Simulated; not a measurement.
# Angle-resolved view of the (211) face of bcc Ba (8-atom slab), part 2 of 3

Aim: the bands that angle-resolved photoemission would see on the (211) face of bcc Ba (8-atom slab), and the vacuum level. Spin–orbit coupling is left out of the bands unless a step names it.

DFT, PBE, plane-wave PAW, default files, scalar-relativistic.

So far. Step 2 (The crystal that the slab is cut from): At the Fermi level the DOS is 1.20 states/eV a cell.

## (4) Layer-resolved bands, DOS and potential

This is the main run. States are solved along the surface zone's path and weighed by where they lie along the normal, since photoemission sees the top layers.

input.yaml

```yaml
crystal:
  lattice:
    - [8.313120037, 0.0, 0.0]
    - [-10.5803345926, 3.7023458657, 0.0]
    - [0.0, 0.0, 30.3258407607]
  atoms:
    - { symbol: Ba, position: [0.1269207663, 0.1269207663, 0.7326960249] }
    - { symbol: Ba, position: [0.6933194955, 0.1933194955, 0.6683091218] }
    - { symbol: Ba, position: [0.4212812492, 0.4212812492, 0.6007798633] }
    - { symbol: Ba, position: [0.0833333332, 0.5833333332, 0.533742654] }
    - { symbol: Ba, position: [0.7500000002, 0.7500000002, 0.466257346] }
    - { symbol: Ba, position: [0.4120520842, 0.9120520842, 0.3992201367] }
    - { symbol: Ba, position: [0.1400138378, 0.1400138378, 0.3316908782] }
    - { symbol: Ba, position: [0.7064125671, 0.2064125671, 0.2673039751] }
kpoints:
  mp_grid: { grid: [14, 14, 1] }
scf:
  occupations: { method: fermi_dirac, width: 0.05 }
  n_extra_bands: 28
hamiltonian:
  xc: pbe
  pseudopotentials: { kind: paw }
output:
  forces: true
  write_potential: true
  volumetric_format: []
  efg: { contact_densities: true }
  dos:
    projected: true
    de: 0.05
    e_range: [-30, 12]
    method: { smearing: { sigma: 0.15, scheme: gaussian } }
  eigenstates:
    kpoints:
      - [0.5, 0.0, 0.0]
      - [0.45833333, 0.0, 0.0]
      - [0.41666667, 0.0, 0.0]
      - [0.375, 0.0, 0.0]
      - [0.33333333, 0.0, 0.0]
      - [0.29166667, 0.0, 0.0]
      # [... 40 more points ...]
      - [0.25, -0.25, 0.0]
      - [0.375, -0.375, 0.0]
    e_range: [-8.0, 4.0]
    unfold:
      supercell_matrix: [[1, 0, 0], [0, 1, 0], [0, 0, 1]]
      layers:
        axis: 3
        edges: [0.135404, 0.365455, 0.401848, 0.598152, 0.634544, 0.864596]
```

Launch:

```console
dft run input.yaml --threads 4 --pin off --max-ram 12288MiB --backend cpu --events-out ev --progress --plain --runs-dir out
```

Numbers of over 12 decimals in the logs are rounded to 6 here.

What it wrote:

```text
[...]
Crystal: 8 atoms, lattice volume = 933.370 Å³
Basis set: ecut = 420 eV, 18233 PW (Γ), FFT grids on a1+a2, −2a1−a2, a3, exchange–correlation on 60×96×432 points (8 copies of the dense FFT grid, shifted against one another)
Bands: 68, of which v1, the nominal top of the filled ones, is band 40 counted from 1 (39 counted from 0)
Symmetry: 4 space group operations
[...]
k-points: 64 of 196
[...]
SCF iter   1: F=—  HF=-47594.934693 eV  |F-HF|=—  |Δ(HF+E_count)|=         —  Δρ=1.16e-3  dr2=1.71e-1  ethr=1.77e-3  ⟨swp⟩=12.8  Hψ=32981  notcnv=0  defer=180
[...]
SCF iter   7: F=-47594.929446 eV  HF=-47594.929446 eV  |F-HF|=1.55e-9  |Δ(HF+E_count)|=   3.44e-7  Δρ=1.83e-6  dr2=8.35e-8  ethr=1.25e-10  ⟨swp⟩=23.5  Hψ=40567  notcnv=0
SCF 1 converged in 7 iterations: F = -47594.929446 eV  dr2 = 8.35e-8
[...]
SCF converged after 7 iterations
Free energy (F): -47594.929446 eV
[...]
Internal energy: -47594.833923 eV  (E = F + TS)
E sigma→0 (E₀):  -47594.881685 eV
Entropy (-TS):   -0.095523 eV (-11.940 meV/atom)
Fermi energy:    2.153896 eV
[...]
--- Forces (eV/Å), atoms counted from 1 ---
  atom   1  Ba     0.00564196    -0.00921328     0.00082589
  atom   2  Ba    -0.00608652     0.00993924    -0.00362905
  atom   3  Ba    -0.00137401     0.00224374    -0.00860423
  atom   4  Ba     0.00153932    -0.00251370     0.03541043
  atom   5  Ba    -0.00153932     0.00251370    -0.03541043
  atom   6  Ba     0.00137401    -0.00224374     0.00860423
  atom   7  Ba     0.00608652    -0.00993924     0.00362905
  atom   8  Ba    -0.00564196     0.00921328    -0.00082589
  max |Σ_I F_I| component: 1.73e-18 eV/Å
[...]
atom   1  Ba V_zz =    +3.639106   η = 0.9060   by run symmetry: allowed
            electrostatic potential = -9613.427025 V   contact ρ = 2065519.993506 e/Å³
  atom   2  Ba V_zz =    +2.456897   η = 0.1911   by run symmetry: allowed
            electrostatic potential = -9613.970383 V   contact ρ = 2065511.695552 e/Å³
  atom   3  Ba V_zz =    -1.363158   η = 0.4129   by run symmetry: allowed
            electrostatic potential = -9614.116268 V   contact ρ = 2065512.043274 e/Å³
  atom   4  Ba V_zz =    -0.463371   η = 0.8882   by run symmetry: allowed
            electrostatic potential = -9614.075555 V   contact ρ = 2065512.132985 e/Å³
  atom   5  Ba V_zz =    -0.463371   η = 0.8882   by run symmetry: allowed
            electrostatic potential = -9614.075555 V   contact ρ = 2065512.132985 e/Å³
  atom   6  Ba V_zz =    -1.363158   η = 0.4129   by run symmetry: allowed
            electrostatic potential = -9614.116268 V   contact ρ = 2065512.043274 e/Å³
  atom   7  Ba V_zz =    +2.456897   η = 0.1911   by run symmetry: allowed
            electrostatic potential = -9613.970383 V   contact ρ = 2065511.695552 e/Å³
  atom   8  Ba V_zz =    +3.639106   η = 0.9060   by run symmetry: allowed
            electrostatic potential = -9613.427025 V   contact ρ = 2065519.993506 e/Å³
--- Band table (eV; the first three rows and the last of 64) ---
  k-point 0: bands = [... 36 lower, 1.4147, 1.6200, 1.8651, 1.9966, 2.4603, 2.6005, 2.6345, 2.6917, ... 24 higher]
  k-point 1: bands = [... 36 lower, 1.4627, 1.6714, 1.8936, 2.0351, 2.4094, 2.5603, 2.6514, 2.6648, ... 24 higher]
  k-point 2: bands = [... 36 lower, 1.5881, 1.7978, 1.9566, 2.0957, 2.3824, 2.4538, 2.6167, 2.6666, ... 24 higher]
  k-point 63: bands = [... 36 lower, 1.0839, 1.0839, 1.2528, 1.2528, 2.3476, 2.3476, 2.8550, 2.8550, ... 24 higher]
```

Elapsed: 2.4 min, on 4 threads of Arm Neoverse V1, shared host; peak memory 3.8 GiB.

This step gave:

- free energy: -47594.9294 eV
- energy at zero smearing: -47594.8817 eV
- smearing term TS: 0.09552 eV
- share of occupied states in no projected shell: 0.0596 of the occupied states in the window
- DOS at the Fermi level: 11.93 states/eV/cell
- work function, upper face: 2.354 eV
- work function, lower face: 2.354 eV

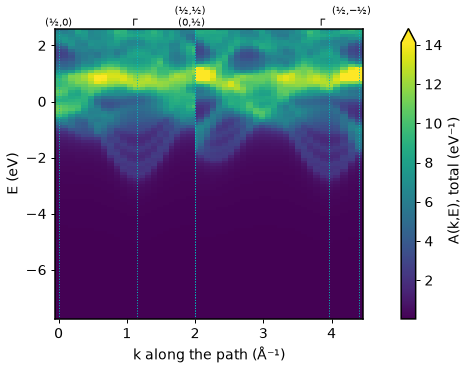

A(k,E), total over k along the path and E. Zero: Fermi level.

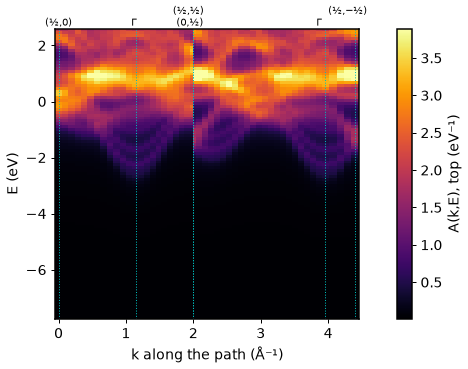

A(k,E), top over k along the path and E. Zero: Fermi level.

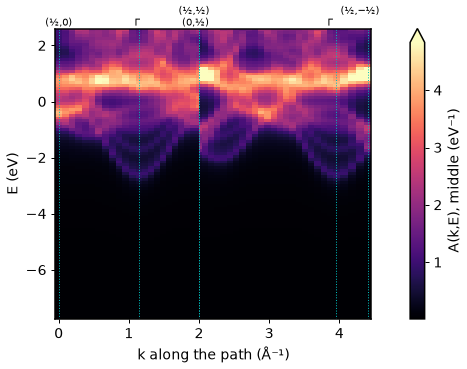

A(k,E), middle over k along the path and E. Zero: Fermi level.

Peaks of A(k,E) at the labelled points: for each region the eleven nearest the zero at most, each over 6 % of that point's highest, and the highest may be left out; weight and spread sum the levels within three half widths or 0.3 eV, so near peaks share levels. Peaks of the spectral function, the first 40 of 68 rows:

| point | weight on | E (eV) | A (1/eV) | weight near the peak | rms spread of levels (eV) |
| --- | --- | --- | --- | --- | --- |
| (½,0) | total | -0.26 | 11.04 | 13 | 0.326 |
| (½,0) | total | 0.34 | 10.69 | 14 | 0.367 |
| (½,0) | total | 0.74 | 9.516 | 12 | 0.297 |
| (½,0) | total | 2.26 | 7.18 | 7 | 0.279 |
| (½,0) | top | -0.12 | 3.093 | 4.164 | 0.329 |
| (½,0) | top | 0.3 | 3.47 | 4.257 | 0.351 |
| (½,0) | top | 0.8 | 2.177 | 3.294 | 0.365 |
| (½,0) | top | 2.26 | 2.741 | 2.648 | 0.261 |
| (½,0) | middle | -0.4 | 4.137 | 4.048 | 0.268 |
| (½,0) | middle | 0.72 | 3.794 | 4.115 | 0.273 |
| Γ | total | -2.58 | 2.255 | 2 | 0.182 |
| Γ | total | -2.26 | 2.416 | 3 | 0.377 |
| Γ | total | -1.7 | 2.365 | 2 | 0.277 |
| Γ | total | -0.22 | 4.983 | 5 | 0.356 |
| Γ | total | 0.62 | 12.53 | 13 | 0.241 |
| Γ | total | 1.68 | 8.216 | 9 | 0.337 |
| Γ | total | 2.36 | 8.252 | 10 | 0.358 |
| Γ | top | -2.26 | 0.766 | 0.847 | 0.35 |
| Γ | top | -1.7 | 0.723 | 0.682 | 0.276 |
| Γ | top | -0.22 | 1.423 | 1.44 | 0.349 |
| Γ | top | 0.66 | 3.245 | 3.756 | 0.284 |
| Γ | top | 1.72 | 2.256 | 2.382 | 0.297 |
| Γ | top | 2.38 | 2.535 | 2.554 | 0.321 |
| Γ | middle | -2.6 | 0.96 | 0.642 | 0.144 |
| Γ | middle | -1.7 | 0.788 | 0.473 | 0.243 |
| Γ | middle | -0.72 | 1.478 | 1.652 | 0.323 |
| Γ | middle | -0.18 | 1.551 | 1.583 | 0.37 |
| Γ | middle | 0.6 | 4.203 | 4.361 | 0.238 |
| Γ | middle | 1.64 | 2.599 | 2.404 | 0.274 |
| (0,½) | total | -0.16 | 9.925 | 10 | 0.256 |
| (0,½) | total | 0.18 | 9.443 | 12 | 0.361 |
| (0,½) | total | 1.06 | 11.93 | 12 | 0.25 |
| (0,½) | total | 1.84 | 9.616 | 8 | 0.223 |
| (0,½) | top | -0.18 | 2.625 | 3.016 | 0.321 |
| (0,½) | top | 0.18 | 2.333 | 2.853 | 0.35 |
| (0,½) | top | 1.1 | 3.528 | 3.287 | 0.245 |
| (0,½) | top | 1.84 | 3.363 | 2.818 | 0.211 |
| (0,½) | middle | -0.74 | 2.301 | 2.801 | 0.279 |
| (0,½) | middle | -0.16 | 3.503 | 3.285 | 0.222 |
| (0,½) | middle | 0.16 | 3.539 | 4.801 | 0.37 |

The DOS has structure finer than the step of the table below, so its rows give means over 2 eV, whole bins alone (the curve runs from -30.0 to 2.33 eV). Peaks (eV: height): total -28.9: 36.0, -14.7: 36.4, -14.0: 73.1, 0.8: 33.2; Ba 5d* 0.8: 32.0; Ba 6s -0.7: 7.97; Ba 6p -0.9: 0.172; Ba 5p -14.7: 36.2, -14.0: 72.7.

* holds the states left over by the projection beside any projected weight of its own. The DOS by E, zero at the Fermi level; means over each step; values in states/eV/cell:

| E (eV) | total | Ba 5d* | Ba 6s | Ba 6p | Ba 5p | Ba 5s |
| --- | --- | --- | --- | --- | --- | --- |
| -28 | 5.24 | 0 | 0.0658 | 0 | 2.9e-4 | 5.18 |
| -26 | 0 | 0 | 0 | 0 | 0 | 0 |
| -24 | 0 | 0 | 0 | 0 | 0 | 0 |
| -22 | 0 | 0 | 0 | 0 | 0 | 0 |
| -20 | 0 | 0 | 0 | 0 | 0 | 0 |
| -18 | 0 | 0 | 0 | 0 | 0 | 0 |
| -16 | 0.0210 | 0 | 1.2e-4 | 0 | 0.0209 | 0 |
| -14 | 24.0 | 0 | 0.140 | 0 | 23.8 | 0 |
| -12 | 0 | 0 | 0 | 0 | 0 | 0 |
| -10 | 0 | 0 | 0 | 0 | 0 | 0 |
| -8 | 0 | 0 | 0 | 0 | 0 | 0 |
| -6 | 0 | 0 | 0 | 0 | 0 | 0 |
| -4 | 0 | 0 | 9.1e-6 | 0 | 0 | 0 |
| -2 | 2.19 | 0.0978 | 2.04 | 0.0554 | 0 | 0 |
| 0 | 17.3 | 13.1 | 4.10 | 0.0729 | 0 | 0 |

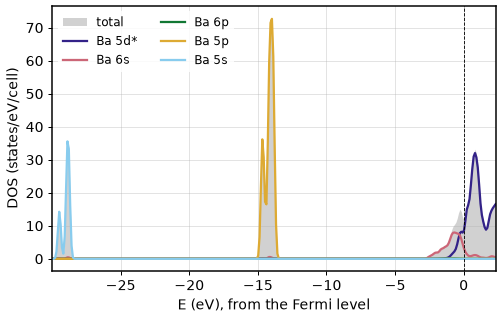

DOS against E.

Simulated valence spectra by photon energy, shown to 13 eV, since a deeper line would dwarf them at some energies; the 100 % can be that line's tail at the edge; this run's widths, added to any smearing of the DOS itself: Gaussian 0.15 eV, Lorentzian 0.2 eV plus 0.03 an eV of depth. Intensity against binding energy, zero at the Fermi level; values in % of the maximum within 13 eV:

| binding energy (eV) | 21.2 eV | 60 eV | 1486.7 eV | 5950 eV |
| --- | --- | --- | --- | --- |
| -1 | 1.67 | 2.30 | 2.03 | 1.56 |
| 0 | 61.1 | 59.6 | 42.7 | 22.2 |
| 1 | 18.7 | 30.4 | 26.3 | 25.1 |
| 2 | 1.86 | 7.13 | 7.25 | 8.64 |
| 3 | 0.462 | 1.75 | 2.00 | 2.06 |
| 4 | 0.226 | 1.43 | 1.75 | 1.75 |
| 5 | 0.136 | 1.53 | 1.96 | 1.96 |
| 6 | 0.0914 | 1.80 | 2.34 | 2.36 |
| 7 | 0.0656 | 2.23 | 2.95 | 2.96 |
| 8 | 0.0493 | 2.92 | 3.90 | 3.91 |
| 9 | 0.0385 | 4.04 | 5.46 | 5.46 |
| 10 | 0.0309 | 6.04 | 8.29 | 8.27 |
| 11 | 0.0253 | 10.1 | 14.2 | 14.2 |
| 12 | - | 20.6 | 30.4 | 30.3 |

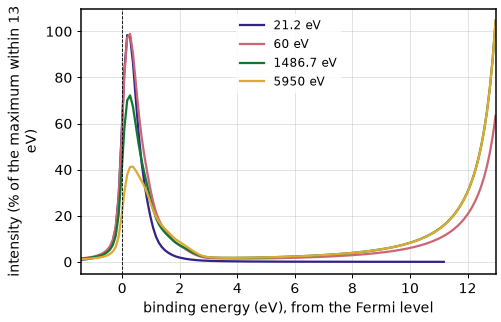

Intensity against binding energy.

Maxima picked by a test of local sharpness, so broad peaks and shoulders can be missing; peaks within 0.45 eV of a curve's cut are left out. Valence peaks, by row:

| photon energy (eV) | binding energy (eV) | height (% of the maximum within 13 eV) | main shell | its share (%) |
| --- | --- | --- | --- | --- |
| 21.2 | 0.2 | 100 | Ba 5d* | 99.2 |
| 60 | 29.3 | 103 | Ba 5s | 99.32 |
| 60 | 14.55 | 697.5 | Ba 5p | 99.92 |
| 60 | 0.25 | 100 | Ba 5d* | 83.79 |
| 1487 | 28.9 | 240 | Ba 5s | 99.61 |
| 1487 | 14.05 | 925.5 | Ba 5p | 99.9 |
| 1487 | 0.25 | 72.75 | Ba 5d* | 76.69 |
| 5950 | 28.9 | 335.6 | Ba 5s | 99.7 |
| 5950 | 14.05 | 925.3 | Ba 5p | 99.86 |
| 5950 | 0.3 | 41.59 | Ba 6s | 56.16 |

The planar mean, electrostatic potential oscillates, so the rows of the table below give means over windows of 1.97 Å about each position, cut where the curve ends. Its maxima inside the range that stand out by 2 % of the span (Å: eV): 9.1: -2.37, 11.1: -1.60, 13.1: -1.77, 15.2: -1.68, 17.3: -1.77, 19.2: -1.60, 21.2: -2.37. Its minima: 8.1: -4.30, 10.0: -3.93, 12.1: -3.94, 14.2: -3.96, 16.1: -3.96, 18.3: -3.94, 20.4: -3.93, 22.2: -4.30.

From the Fermi level. Planar mean, electrostatic potential against z; means over each step:

| z (Å) | planar mean, electrostatic potential (eV) |
| --- | --- |
| 0.98 | 2.35 |
| 2.96 | 2.35 |
| 4.93 | 2.25 |
| 6.90 | -0.0821 |
| 8.87 | -3.39 |
| 10.84 | -2.84 |
| 12.80 | -2.93 |
| 14.78 | -2.92 |
| 16.75 | -2.95 |
| 18.71 | -2.88 |
| 20.69 | -3.21 |
| 22.66 | -2.33 |
| 24.62 | 1.99 |
| 26.60 | 2.34 |
| 28.57 | 2.35 |

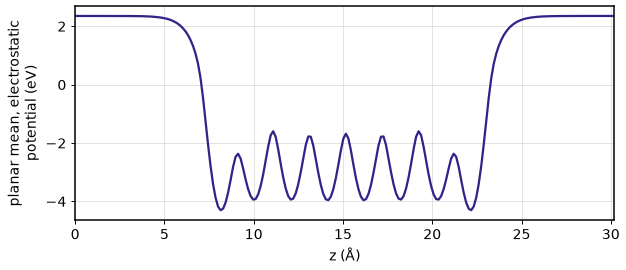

Planar mean, electrostatic potential against z.

The spectra weight each projected shell by its atomic cross section (Dirac–Hartree–Slater) and angular factor, for unpolarised light with the analyser at 60° from the beam. Broadening, on top of any smearing of the DOS itself: a Gaussian of 0.15 eV and a Lorentzian of 0.2 eV plus 0.03 times the binding energy (full widths), Fermi edge at 77 K. Each atom is damped by exp[−depth/(λ cos θ)], θ = 60° from the normal, λ from the universal curve. Curves are cut 10 eV under the photon energy, above any shell that the free atom's threshold puts out of reach, or at the lower edge of the window: 11.2 eV at 21.2 eV, 30 eV at 60 eV, 30 eV at 1486.7 eV and 30 eV at 5950 eV. A star in tables and legends marks shells that hold the states left over by the projection (6.0 % of the filled ones), a stand-in for orbitals that the files don't project on. Dipole terms alone, which is rough above 3 keV; no background, satellites or final-state effects.

How the area divides among the shells (%):

| shell | 21.2 eV | 60 eV | 1486.7 eV | 5950 eV |
| --- | --- | --- | --- | --- |
| Ba 5s | 0.0 | 12.6 | 21.8 | 28.5 |
| Ba 6s | 1.9 | 2.2 | 1.7 | 2.2 |
| Ba 5p | 0.0 | 80.1 | 74.0 | 68.5 |
| Ba 5d* | 98.0 | 5.0 | 2.5 | 0.8 |

Cross sections used, in Mb an electron:

| shell | 21.2 eV | 60 eV | 1486.7 eV | 5950 eV |
| --- | --- | --- | --- | --- |
| Ba 5s | - | 0.072 | 0.0014 | 1.1e-4 |
| Ba 6s | 0.019 | 0.014 | 1.3e-4 | 9.7e-6 |
| Ba 5p | - | 0.13 | 0.0014 | 7.3e-5 |
| Ba 5d* | 2.4 | 0.075 | 4.6e-4 | 8.2e-6 |

Regions along c: top from 19.2 to 26.2 Å, middle from 12.2 to 18.1 Å.

States with weight above 0.08 nearest the zero at (½,0) of the zone, within the window kept, -2.6 to 2.6 eV (levels that the program groups as degenerate share a row):

| E (eV) | weight, total | weight, top | weight, middle |
| --- | --- | --- | --- |
| -0.29 | 1.00 | 0.18 | 0.51 |
| -0.24 | 1.00 | 0.31 | 0.18 |
| -0.22 | 1.00 | 0.22 | 0.36 |
| -0.10 | 1.00 | 0.42 | 0.12 |
| -0.08 | 1.00 | 0.41 | 0.14 |
| 0.16 | 1.00 | 0.27 | 0.43 |
| 0.28 | 1.00 | 0.47 | 0.02 |
| 0.28 | 1.00 | 0.43 | 0.08 |
| 0.35 | 1.00 | 0.34 | 0.18 |
| 0.42 | 1.00 | 0.34 | 0.24 |

States with weight above 0.08 nearest the zero at Γ of the zone, within the window kept, -2.6 to 2.6 eV (levels that the program groups as degenerate share a row):

| E (eV) | weight, total | weight, top | weight, middle |
| --- | --- | --- | --- |
| -0.53 | 1.00 | 0.35 | 0.16 |
| -0.29 | 1.00 | 0.28 | 0.25 |
| -0.16 | 1.00 | 0.30 | 0.37 |
| 0.31 | 1.00 | 0.34 | 0.27 |
| 0.45 | 1.00 | 0.24 | 0.40 |
| 0.48 | 1.00 | 0.29 | 0.26 |
| 0.54 | 1.00 | 0.23 | 0.33 |
| 0.56 | 1.00 | 0.18 | 0.52 |
| 0.63 | 1.00 | 0.30 | 0.19 |
| 0.68 | 1.00 | 0.21 | 0.46 |

States with weight above 0.08 nearest the zero at (0,½) of the zone, within the window kept, -2.6 to 2.6 eV (levels that the program groups as degenerate share a row):

| E (eV) | weight, total | weight, top | weight, middle |
| --- | --- | --- | --- |
| -0.77 | 2.00 | 0.31 | 1.06 |
| -0.48 | 2.00 | 0.70 | 0.28 |
| -0.18 | 2.00 | 0.46 | 0.82 |
| -0.17 | 2.00 | 0.60 | 0.64 |
| 0.14 | 2.00 | 0.39 | 0.90 |
| 0.24 | 2.00 | 0.56 | 0.64 |
| 0.65 | 2.00 | 0.56 | 0.69 |
| 0.75 | 2.00 | 0.28 | 1.11 |
| 0.98 | 2.00 | 0.53 | 0.62 |
| 1.07 | 2.00 | 0.60 | 0.62 |

States with weight above 0.08 nearest the zero at (½,½) of the zone, within the window kept, -2.6 to 2.6 eV (levels that the program groups as degenerate share a row):

| E (eV) | weight, total | weight, top | weight, middle |
| --- | --- | --- | --- |
| -1.07 | 2.00 | 0.62 | 0.63 |
| -0.90 | 2.00 | 0.30 | 1.01 |
| 0.19 | 2.00 | 0.94 | 0.04 |
| 0.70 | 2.00 | 0.42 | 0.85 |
| 0.78 | 2.00 | 0.71 | 0.43 |
| 0.86 | 2.00 | 0.53 | 0.60 |
| 0.93 | 2.00 | 0.49 | 0.77 |
| 0.99 | 2.00 | 0.33 | 0.92 |
| 1.08 | 2.00 | 0.63 | 0.50 |
| 1.16 | 2.00 | 0.36 | 1.07 |

The largest force component on a free atom is 0.010 eV/Å, so the atoms are at rest for these settings too. At the Fermi level the DOS is 11.93 states/eV a cell.

(Part 2 of 3 ends here.)

[Logs are printed without paths, hosts, clocks, repeated set-up lines and the standing remarks that a program may print on its own settings, such as how far it seeks lower states.]

[Hosts, paths, dates, database ids (printed as entryN), source tags and the programs' standing remarks are cut or masked in the printed files.]

[Maps of the electrostatic potential energy from the program leave out the sawtooth potential of an applied field or a dipole correction, so their vacuum need not be flat; work functions include it.]
